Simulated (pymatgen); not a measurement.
# Which form of AgRhO₂?

AgRhO₂ is shown here in two structures: trigonal R3̄m with a = 3.118 Å and c = 18.999 Å, and hexagonal P6₃/mmc with a = 3.123 Å and c = 12.639 Å; both cells were computed by DFT. Both are simulations from the crystal structure: Co Kα radiation (1.7903 Å), from 10° to 90°, kinematic theory, the atoms at rest. Lines under 2 % of the strongest are left out.

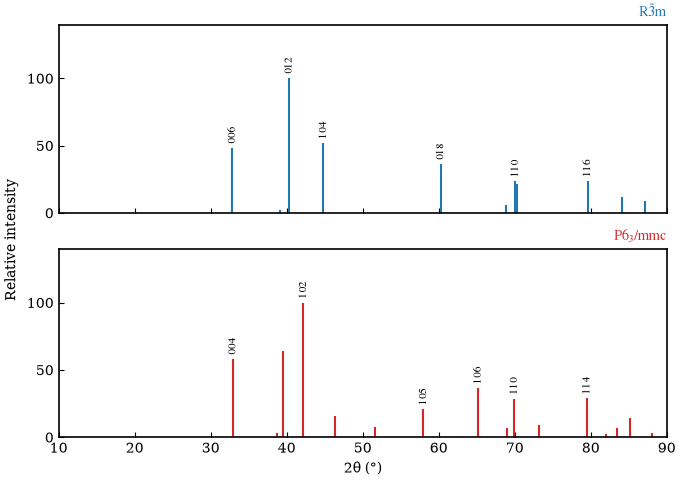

A line at 40.31° (100 %) points to R3̄m: P6₃/mmc has none within 0.6° of it. A line at 42.20° (100 %) points to P6₃/mmc: R3̄m has none within 0.6° of it. Both take about 13.3 Å³ an atom, so the density would hardly tell them apart. The simulation doesn't tell which of the two is stable.

Wall times of the underlying runs (pymatgen, X-ray powder pattern, AgRhO2): 2 runs, 2.5 s each, on 1 thread of Arm Neoverse N1, shared host.
